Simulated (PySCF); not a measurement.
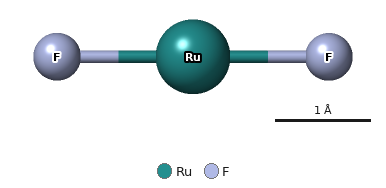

**Figure 1.** The structure as given in the input (ball-and-stick view, seen on its broad side). Sticks mark near contacts. Bond lengths as drawn: F–Ru 1.43 Å.

**Run report: RuF$_{2}$ (charge +1), geometry relaxation (part 1 of 2)**

RuF$_{2}$, charge +1, multiplicity 4, computed with UKS-b3pw91/lanl2dz, optimize (PySCF 2.14.0).

## Input file
```python
from pyscf import gto, dft
from scipy.optimize import minimize

mol = gto.M(
    atom='Ru 0 0 0; F 0 0 1.4306; F 0 0 -1.4306',
    basis='lanl2dz',
    ecp={'Ru': 'lanl2dz'},
    charge=1,
    spin=3,
    verbose=4,
)
mf = dft.UKS(mol, xc='b3pw91')
mf.kernel()
g = mf.nuc_grad_method()
g.grid_response = True
scan = g.as_scanner()
def energy_and_gradient(x):
    e, de = scan(mol.set_geom_(x.reshape(-1, 3), unit='bohr', inplace=False))
    print('step: E =', e, ' geometry (angstrom) =', (x*0.529177210903).round(5).tolist())
    return e, de.ravel()
res = minimize(energy_and_gradient, mol.atom_coords().ravel(), jac=True, method='BFGS', options={'gtol': 3e-4, 'maxiter': 30})
print(res.message)
mol_eq = mol.set_geom_(res.x.reshape(-1, 3), unit='bohr', inplace=False)
print('optimised geometry (angstrom)')
print(mol_eq.tostring('raw'))
print('orbital energies (hartree):', [e[max(0, n-3):n+3].round(4) for e, n in zip(mf.mo_energy, mol.nelec)])
```

Machine: 1 CPU thread, shared host.

Run as:
```bash
OMP_NUM_THREADS=1 python input.py
```

## Log
```
PySCF version 2.14.0

[INPUT] verbose = 4
[INPUT] num. atoms = 3
[INPUT] num. electrons = 33
[INPUT] charge = 1
[INPUT] spin (= nelec alpha-beta = 2S) = 3
[INPUT] symmetry False subgroup None
[INPUT] Mole.unit = angstrom
[INPUT] Symbol           X                Y                Z      unit          X                Y                Z       unit  Magmom
[INPUT]  1 Ru     0.000000000000   0.000000000000   0.000000000000 AA    0.000000000000   0.000000000000   0.000000000000 Bohr   0.0
[INPUT]  2 F      0.000000000000   0.000000000000   1.430600000000 AA    0.000000000000   0.000000000000   2.703442193803 Bohr   0.0
[INPUT]  3 F      0.000000000000   0.000000000000  -1.430600000000 AA    0.000000000000   0.000000000000  -2.703442193803 Bohr   0.0

nuclear repulsion = 121.511752961848
number of shells = 17
number of NR pGTOs = 93
number of NR cGTOs = 40
basis = lanl2dz
ecp = {'Ru': 'lanl2dz'}

******** <class 'pyscf.dft.uks.UKS'> ********
method = UKS
initial guess = minao
damping factor = 0
level_shift factor = 0
DIIS = <class 'pyscf.scf.diis.CDIIS'>
diis_start_cycle = 1
diis_space = 8
diis_damp = 0
SCF conv_tol = 1e-09
SCF conv_tol_grad = None
SCF max_cycles = 50
direct_scf = True
direct_scf_tol = 1e-13
number electrons alpha = 18  beta = 15
XC library pyscf.dft.libxc version 7.0.0
    S. Lehtola, C. Steigemann, M. J.T. Oliveira, and M. A.L. Marques.,  SoftwareX 7, 1–5 (2018)
XC functionals = b3pw91
    A. D. Becke.,  J. Chem. Phys. 98, 5648 (1993)
radial grids:
    Treutler-Ahlrichs [JCP 102, 346 (1995); DOI:10.1063/1.469408] (M4) radial grids

becke partition: Becke, JCP 88, 2547 (1988); DOI:10.1063/1.454033
pruning grids: <function nwchem_prune>
grids dens level: 3
symmetrized grids: False
atomic radii adjust function: <function treutler_atomic_radii_adjust>
small_rho_cutoff = 0
Set gradient conv threshold to 3.16228e-05
tot grids = 50704
init E= -293.200323310585
  alpha nocc = 18  HOMO = 0.0390356205147058  LUMO = 0.220632397340856

WARN: beta  nocc = 15  HOMO 0.0359367919693622 >= LUMO 0.0365101409806016

WARN: HOMO 0.0390356205147058 >= LUMO 0.0365101409806016

cycle= 1 E= -285.006560972677  delta_E= 8.19  |g|= 2.16  |ddm|= 4.19
  alpha nocc = 18  HOMO = -1.3368515535887  LUMO = -1.23358283625865
  beta  nocc = 15  HOMO = -1.41285094048438  LUMO = -1.34877604581904

WARN: HOMO -1.3368515535887 >= LUMO -1.34877604581904

cycle= 2 E= -284.871090890402  delta_E= 0.135  |g|= 2.81  |ddm|=  5.3
  alpha nocc = 18  HOMO = -1.17134560088823  LUMO = -1.00708647551322

WARN: beta  nocc = 15  HOMO -1.27477580526194 >= LUMO -1.27477567798259

WARN: HOMO -1.17134560088823 >= LUMO -1.27477567798259

cycle= 3 E= -292.239404432168  delta_E= -7.37  |g|= 0.897  |ddm|= 3.13
  alpha nocc = 18  HOMO = -0.578841730695111  LUMO = -0.465643705551536
  beta  nocc = 15  HOMO = -0.689336117421376  LUMO = -0.602963926218748

WARN: HOMO -0.578841730695111 >= LUMO -0.602963926218748

cycle= 4 E= -292.653119902816  delta_E= -0.414  |g|= 0.102  |ddm|= 0.864
  alpha nocc = 18  HOMO = -0.476914301645936  LUMO = -0.311527353131461
  beta  nocc = 15  HOMO = -0.578221820058165  LUMO = -0.43922923019039
  HOMO = -0.476914301646  LUMO = -0.43922923019  gap/eV = 1.02546
cycle= 5 E= -292.660988671056  delta_E= -0.00787  |g|= 0.0362  |ddm|= 0.128
  alpha nocc = 18  HOMO = -0.481844944642996  LUMO = -0.314309013047415
  beta  nocc = 15  HOMO = -0.578299327114477  LUMO = -0.440545619534237
  HOMO = -0.481844944643  LUMO = -0.440545619534  gap/eV = 1.12381
cycle= 6 E= -292.661528543785  delta_E= -0.00054  |g|= 0.0151  |ddm|= 0.0223
  alpha nocc = 18  HOMO = -0.474934636887363  LUMO = -0.306091932657356
  beta  nocc = 15  HOMO = -0.569800103888565  LUMO = -0.432051703473535
  HOMO = -0.474934636887  LUMO = -0.432051703474  gap/eV = 1.16690
cycle= 7 E= -292.661678532818  delta_E= -0.00015  |g|= 0.00111  |ddm|= 0.0162
  alpha nocc = 18  HOMO = -0.474335993971848  LUMO = -0.30563995929768
  beta  nocc = 15  HOMO = -0.569224319217497  LUMO = -0.431532894034613
  HOMO = -0.474335993972  LUMO = -0.431532894035  gap/eV = 1.16473
cycle= 8 E= -292.661679588855  delta_E= -1.06e-06  |g|= 0.000191  |ddm|= 0.002
  alpha nocc = 18  HOMO = -0.474410766282287  LUMO = -0.305726487354187
  beta  nocc = 15  HOMO = -0.569300988956816  LUMO = -0.43161297610202
  HOMO = -0.474410766282  LUMO = -0.431612976102  gap/eV = 1.16459
cycle= 9 E= -292.661679614402  delta_E= -2.55e-08  |g|= 2.81e-05  |ddm|= 0.00028
  alpha nocc = 18  HOMO = -0.474401639707584  LUMO = -0.30571219028456
  beta  nocc = 15  HOMO = -0.569288153049612  LUMO = -0.431600086013054
  HOMO = -0.474401639708  LUMO = -0.431600086013  gap/eV = 1.16469
cycle= 10 E= -292.661679614972  delta_E= -5.7e-10  |g|= 2.91e-06  |ddm|= 3.58e-05
  alpha nocc = 18  HOMO = -0.474401466227319  LUMO = -0.305711824468646
  beta  nocc = 15  HOMO = -0.56928678918971  LUMO = -0.431598998385979
  HOMO = -0.474401466227  LUMO = -0.431598998386  gap/eV = 1.16471
Extra cycle  E= -292.661679614969  delta_E= 2.79e-12  |g|= 4.3e-06  |ddm|= 5.16e-06
converged SCF energy = -292.661679614969  <S^2> = 3.7538128  2S+1 = 4.0019059
Create scanner for <class 'pyscf.grad.uks.Gradients'>
Create scanner for <class 'pyscf.dft.uks.UKS'>

WARN: Mole.unit (angstrom) is changed to bohr

New geometry
   1 Ru     0.000000000000   0.000000000000   0.000000000000 AA    0.000000000000   0.000000000000   0.000000000000 Bohr
   2 F      0.000000000000   0.000000000000   1.430600000000 AA    0.000000000000   0.000000000000   2.703442193803 Bohr
   3 F      0.000000000000   0.000000000000  -1.430600000000 AA    0.000000000000   0.000000000000  -2.703442193803 Bohr

******** <class 'pyscf.scf.hf.UKS_Scanner'> ********
method = UKS_Scanner
initial guess = minao
damping factor = 0
level_shift factor = 0
DIIS = <class 'pyscf.scf.diis.CDIIS'>
diis_start_cycle = 1
diis_space = 8
diis_damp = 0
SCF conv_tol = 1e-09
SCF conv_tol_grad = None
SCF max_cycles = 50
direct_scf = True
direct_scf_tol = 1e-13
number electrons alpha = 18  beta = 15
XC library pyscf.dft.libxc version 7.0.0
    S. Lehtola, C. Steigemann, M. J.T. Oliveira, and M. A.L. Marques.,  SoftwareX 7, 1–5 (2018)
XC functionals = b3pw91
    A. D. Becke.,  J. Chem. Phys. 98, 5648 (1993)
radial grids:
    Treutler-Ahlrichs [JCP 102, 346 (1995); DOI:10.1063/1.469408] (M4) radial grids

becke partition: Becke, JCP 88, 2547 (1988); DOI:10.1063/1.454033
pruning grids: <function nwchem_prune>
grids dens level: 3
symmetrized grids: False
atomic radii adjust function: <function treutler_atomic_radii_adjust>
small_rho_cutoff = 0
Set gradient conv threshold to 3.16228e-05
tot grids = 50704
init E= -292.661679614969
  alpha nocc = 18  HOMO = -0.474401677656911  LUMO = -0.305712122950812
  beta  nocc = 15  HOMO = -0.569288115468403  LUMO = -0.431600311197742
  HOMO = -0.474401677657  LUMO = -0.431600311198  gap/eV = 1.16468
cycle= 1 E= -292.661679614957  delta_E= 1.17e-11  |g|= 7.1e-06  |ddm|= 7.5e-06
  alpha nocc = 18  HOMO = -0.474401480488607  LUMO = -0.305711695586461
  beta  nocc = 15  HOMO = -0.569285963515269  LUMO = -0.431598223223348
  HOMO = -0.474401480489  LUMO = -0.431598223223  gap/eV = 1.16474
Extra cycle  E= -292.661679614925  delta_E= 3.25e-11  |g|= 1.17e-05  |ddm|= 1.23e-05
converged SCF energy = -292.661679614925  <S^2> = 3.7538128  2S+1 = 4.001906

******** <class 'pyscf.grad.rhf.Gradients_Scanner'> for <class 'pyscf.scf.hf.UKS_Scanner'> ********
unit = Eh/Bohr
grid_response = True
--------------- UKS_Scanner gradients ---------------
         x                y                z
0 Ru     0.0000000000     0.0000000000    -0.0000000013
1 F    -0.0000000000    -0.0000000000    -0.9456140467
2 F     0.0000000000     0.0000000000     0.9456140480
----------------------------------------------
step: E = -292.6616796149249  geometry (angstrom) = [0.0, 0.0, 0.0, 0.0, 0.0, 1.4306, 0.0, 0.0, -1.4306]

WARN: Mole.unit (angstrom) is changed to bohr

New geometry
   1 Ru    -0.000000000000  -0.000000000000   0.000000000538 AA   -0.000000000000  -0.000000000000   0.000000001017 Bohr
   2 F      0.000000000000   0.000000000000   1.808526641965 AA    0.000000000000   0.000000000000   3.417620042293 Bohr
   3 F     -0.000000000000  -0.000000000000  -1.808526642503 AA   -0.000000000000  -0.000000000000  -3.417620043310 Bohr

******** <class 'pyscf.scf.hf.UKS_Scanner'> ********
method = UKS_Scanner
initial guess = minao
damping factor = 0
level_shift factor = 0
DIIS = <class 'pyscf.scf.diis.CDIIS'>
diis_start_cycle = 1
diis_space = 8
diis_damp = 0
SCF conv_tol = 1e-09
SCF conv_tol_grad = None
SCF max_cycles = 50
direct_scf = True
direct_scf_tol = 1e-13
number electrons alpha = 18  beta = 15
XC library pyscf.dft.libxc version 7.0.0
    S. Lehtola, C. Steigemann, M. J.T. Oliveira, and M. A.L. Marques.,  SoftwareX 7, 1–5 (2018)
XC functionals = b3pw91
    A. D. Becke.,  J. Chem. Phys. 98, 5648 (1993)
radial grids:
    Treutler-Ahlrichs [JCP 102, 346 (1995); DOI:10.1063/1.469408] (M4) radial grids

becke partition: Becke, JCP 88, 2547 (1988); DOI:10.1063/1.454033
pruning grids: <function nwchem_prune>
grids dens level: 3
symmetrized grids: False
atomic radii adjust function: <function treutler_atomic_radii_adjust>
small_rho_cutoff = 0
Set gradient conv threshold to 3.16228e-05
tot grids = 50704
init E= -293.596563189693
  alpha nocc = 18  HOMO = -0.373128578931745  LUMO = -0.187184038766535
  beta  nocc = 15  HOMO = -0.344335150072319  LUMO = -0.249088249728282
  HOMO = -0.344335150072  LUMO = -0.249088249728  gap/eV = 2.59180
cycle= 1 E= -293.034457951856  delta_E= 0.562  |g|= 0.465  |ddm|= 0.968
  alpha nocc = 18  HOMO = -0.71392648261499  LUMO = -0.593576225281932
  beta  nocc = 15  HOMO = -0.719572492750541  LUMO = -0.678437640031753
  HOMO = -0.713926482615  LUMO = -0.678437640032  gap/eV = 0.96570
cycle= 2 E= -292.817796502349  delta_E= 0.217  |g|= 0.778  |ddm|= 1.09
  alpha nocc = 18  HOMO = -0.651207227032271  LUMO = -0.470383321598535
  beta  nocc = 15  HOMO = -0.623643211118629  LUMO = -0.490120781286968
  HOMO = -0.623643211119  LUMO = -0.490120781287  gap/eV = 3.63333
cycle= 3 E= -293.090688462634  delta_E= -0.273  |g|= 0.432  |ddm|= 0.846
  alpha nocc = 18  HOMO = -0.611066774312802  LUMO = -0.4521450320319
  beta  nocc = 15  HOMO = -0.613547714991839  LUMO = -0.47338881813186
  HOMO = -0.611066774313  LUMO = -0.473388818132  gap/eV = 3.74641
cycle= 4 E= -293.161500113853  delta_E= -0.0708  |g|= 0.00577  |ddm|= 0.256
  alpha nocc = 18  HOMO = -0.609179910563135  LUMO = -0.450055865207042
  beta  nocc = 15  HOMO = -0.612100190602437  LUMO = -0.470504594841314
  HOMO = -0.609179910563  LUMO = -0.470504594841  gap/eV = 3.77355
cycle= 5 E= -293.16153862698  delta_E= -3.85e-05  |g|= 0.00163  |ddm|= 0.0109
  alpha nocc = 18  HOMO = -0.609311993990766  LUMO = -0.450194271974528
  beta  nocc = 15  HOMO = -0.612354075380441  LUMO = -0.470718577253289
  HOMO = -0.609311993991  LUMO = -0.470718577253  gap/eV = 3.77132
cycle= 6 E= -293.161543528222  delta_E= -4.9e-06  |g|= 0.00099  |ddm|= 0.0042
  alpha nocc = 18  HOMO = -0.60932960048673  LUMO = -0.450283043753267
  beta  nocc = 15  HOMO = -0.612527317422001  LUMO = -0.470880742954394
  HOMO = -0.609329600487  LUMO = -0.470880742954  gap/eV = 3.76739
cycle= 7 E= -293.161544508161  delta_E= -9.8e-07  |g|= 0.000118  |ddm|= 0.00227
  alpha nocc = 18  HOMO = -0.609312910049018  LUMO = -0.450256715312681
  beta  nocc = 15  HOMO = -0.612501604636599  LUMO = -0.470854842448398
  HOMO = -0.609312910049  LUMO = -0.470854842448  gap/eV = 3.76764
cycle= 8 E= -293.161544514136  delta_E= -5.98e-09  |g|= 7.63e-05  |ddm|= 0.000141
  alpha nocc = 18  HOMO = -0.609312426762385  LUMO = -0.450255553278177
  beta  nocc = 15  HOMO = -0.612500473387073  LUMO = -0.470853625983661
  HOMO = -0.609312426762  LUMO = -0.470853625984  gap/eV = 3.76766
cycle= 9 E= -293.161544516519  delta_E= -2.38e-09  |g|= 1.48e-05  |ddm|= 5.94e-05
  alpha nocc = 18  HOMO = -0.609312645362233  LUMO = -0.450254295537623
  beta  nocc = 15  HOMO = -0.61249938660167  LUMO = -0.470852252613144
  HOMO = -0.609312645362  LUMO = -0.470852252613  gap/eV = 3.76770
cycle= 10 E= -293.161544516653  delta_E= -1.33e-10  |g|= 9.71e-07  |ddm|= 1.68e-05
  alpha nocc = 18  HOMO = -0.609312542943275  LUMO = -0.450253856209111
  beta  nocc = 15  HOMO = -0.612498925877433  LUMO = -0.470851780066809
  HOMO = -0.609312542943  LUMO = -0.470851780067  gap/eV = 3.76771
Extra cycle  E= -293.161544516654  delta_E= -1.36e-12  |g|= 1.15e-06  |ddm|= 2.55e-06
converged SCF energy = -293.161544516654  <S^2> = 3.7582029  2S+1 = 4.0040994

******** <class 'pyscf.grad.rhf.Gradients_Scanner'> for <class 'pyscf.scf.hf.UKS_Scanner'> ********
unit = Eh/Bohr
grid_response = True
--------------- UKS_Scanner gradients ---------------
         x                y                z
0 Ru    -0.0000000000     0.0000000000    -0.0000000309
1 F     0.0000000000     0.0000000000    -0.0258557623
2 F     0.0000000000    -0.0000000000     0.0258557931
----------------------------------------------
step: E = -293.1615445166542  geometry (angstrom) = [-0.0, -0.0, 0.0, 0.0, 0.0, 1.80853, -0.0, -0.0, -1.80853]

WARN: Mole.unit (angstrom) is changed to bohr

New geometry
   1 Ru     0.000000000000  -0.000000000000   0.000000017319 AA    0.000000000000  -0.000000000000   0.000000032728 Bohr
   2 F      0.000000000000   0.000000000000   1.819150715536 AA    0.000000000000   0.000000000000   3.437696631670 Bohr
   3 F     -0.000000000000  -0.000000000000  -1.819150732855 AA   -0.000000000000  -0.000000000000  -3.437696664398 Bohr

******** <class 'pyscf.scf.hf.UKS_Scanner'> ********
method = UKS_Scanner
initial guess = minao
damping factor = 0
level_shift factor = 0
DIIS = <class 'pyscf.scf.diis.CDIIS'>
diis_start_cycle = 1
diis_space = 8
diis_damp = 0
SCF conv_tol = 1e-09
SCF conv_tol_grad = None
SCF max_cycles = 50
direct_scf = True
direct_scf_tol = 1e-13
number electrons alpha = 18  beta = 15
XC library pyscf.dft.libxc version 7.0.0
    S. Lehtola, C. Steigemann, M. J.T. Oliveira, and M. A.L. Marques.,  SoftwareX 7, 1–5 (2018)
XC functionals = b3pw91
    A. D. Becke.,  J. Chem. Phys. 98, 5648 (1993)
radial grids:
    Treutler-Ahlrichs [JCP 102, 346 (1995); DOI:10.1063/1.469408] (M4) radial grids
```

The PySCF run behind this (3 atoms in its input) took 28 s of wall time on one thread of Arm Neoverse N1. The machine was shared with other jobs.
